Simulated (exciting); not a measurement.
# Core excitons at the S K edge of Ag3SI

Wanted: the near-edge spectrum and the bound core excitons at the S K edge of Ag3SI.

Main program and level: exciting sodium; X-ray absorption, core-level Bethe-Salpeter equation, exchange and statically screened direct term, Tamm-Dancoff, all-electron LAPW+lo LDA.

### Step 1. Starting point

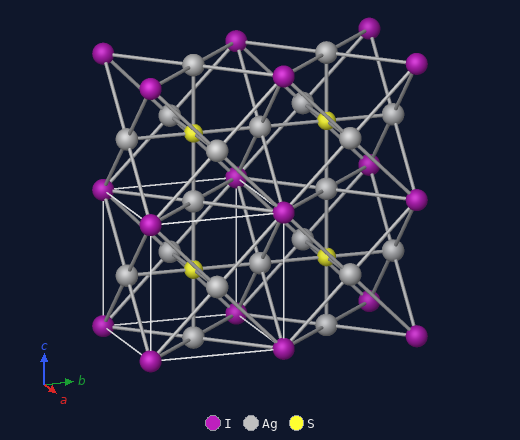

The cell as given, slightly off an axis (iodine pink, silver light grey, sulfur yellow). 1×2×2 cells are drawn. Some periodic images of atoms are drawn too.

As a file:

```xyz
5
Lattice="4.8900 0.0000 0.0000 0.0000 4.8900 0.0000 0.0000 0.0000 4.8900" Properties=species:S:1:pos:R:3 pbc="T T T"
I     0.0000    0.0000    0.0000
Ag    2.4450    0.0000    2.4450
Ag    0.0000    2.4450    2.4450
Ag    2.4450    2.4450    0.0000
S     2.4450    2.4450    2.4450
```

Differences between curves are given as r.m.s. difference over r.m.s. height.

### Step 2. Ground state

The species files are the program's own, with muffin-tin radii set in the input.

Input file input.xml:

```
<input>
  <title>Ag3SI</title>
  <structure speciespath="." autormt="false" epslat="1.0e-5">
    <crystal>
      <basevect>9.2407607477 0.0000000000 0.0000000000</basevect>
      <basevect>0.0000000000 9.2407607477 0.0000000000</basevect>
      <basevect>0.0000000000 0.0000000000 9.2407607477</basevect>
    </crystal>
    <species speciesfile="I.xml" rmt="2.300">
      <atom coord="0.0000000000 0.0000000000 0.0000000000"/>
    </species>
    <species speciesfile="Ag.xml" rmt="2.240">
      <atom coord="0.5000000000 0.0000000000 0.5000000000"/>
      <atom coord="0.0000000000 0.5000000000 0.5000000000"/>
      <atom coord="0.5000000000 0.5000000000 0.0000000000"/>
    </species>
    <species speciesfile="S.xml" rmt="2.242">
      <atom coord="0.5000000000 0.5000000000 0.5000000000"/>
    </species>
  </structure>
  <groundstate do="fromscratch" xctype="LDA_PW" ngridk="3 3 3" rgkmax="7" gmaxvr="14" nempty="8" swidth="0.001" maxscl="100" epsengy="1e-5"/>
</input>
```

Launch:

```
$ OMP_NUM_THREADS=1 mpirun -n 4 exciting
```

Log:

```text
EXCITING SODIUM started
********************************************************************************
* Ground-state run starting from atomic densities                              *
********************************************************************************
+ Starting initialization                                                      +
 Lattice vectors (cartesian) :
      9.2407607477      0.0000000000      0.0000000000
      0.0000000000      9.2407607477      0.0000000000
      0.0000000000      0.0000000000      9.2407607477
 Reciprocal lattice vectors (cartesian) :
      0.6799424288      0.0000000000      0.0000000000
      0.0000000000      0.6799424288      0.0000000000
      0.0000000000      0.0000000000      0.6799424288
 Unit cell volume                           :     789.0838924815
 Brillouin zone volume                      :       0.3143521441
 Species :    1 (I)
     parameters loaded from                 :    I.xml
     name                                   :    iodine
     nuclear charge                         :     -53.00000000
     electronic charge                      :      53.00000000
     atomic mass                            :  231332.69700000
     muffin-tin radius                      :       2.30000000
     # of radial points in muffin-tin       :     400
     atomic positions (lattice) :
       1 :   0.00000000  0.00000000  0.00000000
 Species :    2 (Ag)
     parameters loaded from                 :    Ag.xml
     name                                   :    silver
     nuclear charge                         :     -47.00000000
     electronic charge                      :      47.00000000
     atomic mass                            :  196631.69970000
     muffin-tin radius                      :       2.24000000
     # of radial points in muffin-tin       :     400
     atomic positions (lattice) :
       1 :   0.50000000  0.00000000  0.50000000
       2 :   0.00000000  0.50000000  0.50000000
       3 :   0.50000000  0.50000000  0.00000000
 Species :    3 (S)
     parameters loaded from                 :    S.xml
     name                                   :    sulphur
     nuclear charge                         :     -16.00000000
     electronic charge                      :      16.00000000
     atomic mass                            :   58452.74216000
     muffin-tin radius                      :       2.24200000
     # of radial points in muffin-tin       :     300
     atomic positions (lattice) :
       1 :   0.50000000  0.50000000  0.50000000
 Total number of atoms per unit cell        :       5
 Spin treatment                             :    spin-unpolarised
 Number of Bravais lattice symmetries       :      48
 Number of crystal symmetries               :      48
 k-point grid                               :       3    3    3
 Total number of k-points                   :       4
 k-point set is reduced with crystal symmetries
 R^MT_min * |G+k|_max (rgkmax)              :       7.00000000
 Species with R^MT_min                      :       2 (Ag)
 Maximum |G+k| for APW functions            :       3.12500000
 Maximum |G| for potential and density      :      14.00000000
 G-vector grid sizes                        :      45    45    45
 Total number of G-vectors                  :   36377
 Maximum angular momentum used for
     APW functions                          :       8
     computing H and O matrix elements      :       8
     potential and density                  :       8
     inner part of muffin-tin               :       2
 Total nuclear charge                       :    -210.00000000
 Total electronic charge                    :     210.00000000
 Total core charge                          :     130.00000000
 Total valence charge                       :      80.00000000
 Number of empty states                     :       8
 Total number of valence states             :      49
 Maximum Hamiltonian size                   :     494
 Maximum number of plane-waves              :     437
 Total number of local-orbitals             :      57
 Exchange-correlation type                  :       3
     Perdew-Wang, Phys. Rev. B 45, 13244 (1992)
 Smearing scheme                            :    Gaussian
 Smearing width                             :       0.00100000
 Using multisecant Broyden potential mixing
+ Ending initialization                                                        +
********************************************************************************
* Groundstate module started                                                   *
********************************************************************************
 Output level for this task is set to normal
+ Self-consistent loop started                                                 +
 Density and potential initialised from atomic data
+ SCF iteration number :    1                                                  +
 Total energy                               :    -23422.02729083
 _______________________________________________________________
 Fermi energy                               :         0.19761766
 Kinetic energy                             :     24623.97249797
 Coulomb energy                             :    -47412.68703281
 Exchange energy                            :      -613.56211846
 Correlation energy                         :       -19.75063753
 DOS at Fermi energy (states/Ha/cell)       :         0.00000000
 Electron charges :
     core                                   :       130.00000000
     core leakage                           :         0.00125639
     valence                                :        80.00000000
     interstitial                           :        10.39652931
     charge in muffin-tin spheres :
                  atom     1     I          :        49.98593914
                  atom     2    Ag          :        44.85053876
                  atom     3    Ag          :        44.85053876
                  atom     4    Ag          :        44.85053876
                  atom     5     S          :        15.06591528
     total charge in muffin-tins            :       199.60347069
     total charge                           :       210.00000000
 Estimated fundamental gap                  :         0.02648509
        valence-band maximum at    4      0.3333  0.3333  0.3333
     conduction-band minimum at    1      0.0000  0.0000  0.0000
[... further iterations ...]
| Convergence targets achieved. Performing final SCF iteration                 +
 Total energy                               :    -23448.55978208
 _______________________________________________________________
 Fermi energy                               :         0.16969323
 Kinetic energy                             :     24606.39377317
 Coulomb energy                             :    -47421.07936125
 Exchange energy                            :      -614.10866172
 Correlation energy                         :       -19.76553227
 DOS at Fermi energy (states/Ha/cell)       :         0.00000000
 Electron charges :
     core                                   :       130.00000000
     core leakage                           :         0.00125256
     valence                                :        80.00000000
     interstitial                           :        10.22332493
     charge in muffin-tin spheres :
                  atom     1     I          :        49.91368214
                  atom     2    Ag          :        45.03935476
                  atom     3    Ag          :        45.03935476
                  atom     4    Ag          :        45.03935476
                  atom     5     S          :        14.74492864
     total charge in muffin-tins            :       199.77667507
     total charge                           :       210.00000000
 Estimated fundamental gap                  :         0.03120483
        valence-band maximum at    4      0.3333  0.3333  0.3333
     conduction-band minimum at    1      0.0000  0.0000  0.0000
+ Self-consistent loop stopped                                                 +
 STATE.OUT is written
********************************************************************************
* Groundstate module stopped                                                   *
********************************************************************************
 Total time spent (seconds)                 :        30.96
- CAUTION! Warnings have been written in file WARNING.OUT !                    -
| EXCITING SODIUM stopped                                                      =
```

Wall time 33 s (4 MPI ranks of Arm Neoverse V2, shared host).

The warnings file holds hints only, no warning.

The mesh shows a gap of 0.85 eV. Core levels (Dirac, from the valence top):

| atom | level | energy (eV) |
| --- | --- | --- |
| S | 1s1/2 | -2391.0 |
| S | 2s1/2 | -204.8 |
| S | 2p1/2 | -151.4 |
| S | 2p3/2 | -150.1 |

### Step 3. A richer basis for the empty states

Each species file gets more local orbitals, built from u and its energy derivative at 0.15 Ha and u at 0.9 Ha.

input.xml is that of step 2.

Input file SPECIES.xml, added lines:

```
<lo l="L">  <!-- L = 0, 1, 2 -->
  <wf matchingOrder="0" trialEnergy="0.1500" searchE="false"/>
  <wf matchingOrder="1" trialEnergy="0.1500" searchE="false"/>
  <wf matchingOrder="0" trialEnergy="0.9000" searchE="false"/>
</lo>
```

Launch:

```
$ OMP_NUM_THREADS=1 mpirun -n 4 exciting
```

Log:

```text
EXCITING SODIUM started
********************************************************************************
* Ground-state run starting from atomic densities                              *
********************************************************************************
+ Starting initialization                                                      +
[... lattice and species ...]
 Spin treatment                             :    spin-unpolarised
 Number of Bravais lattice symmetries       :      48
[...]
+ Self-consistent loop stopped                                                 +
 STATE.OUT is written
********************************************************************************
* Groundstate module stopped                                                   *
********************************************************************************
 Total time spent (seconds)                 :        32.17
- CAUTION! Warnings have been written in file WARNING.OUT !                    -
| EXCITING SODIUM stopped                                                      =
[key lines of the parts left out:]
Total energy                               :    -23448.56134344
Fermi energy                               :         0.17014972
```

Elapsed: 33 s, on 4 MPI ranks.

Against the first ground state the total energy moves by -8 meV an atom and the gap by 0.00 eV.

[end of part 1 of 2]

[Banner, clock and machine lines of the logs are left out without a mark of their own.]

[Logs are printed without paths, hosts, clocks, repeated set-up lines and the standing remarks that a program may print on its own settings, such as how far it seeks lower states.]

[Hosts, paths, dates, database ids (printed as entryN), source tags and the programs' standing remarks are cut or masked in the printed files.]
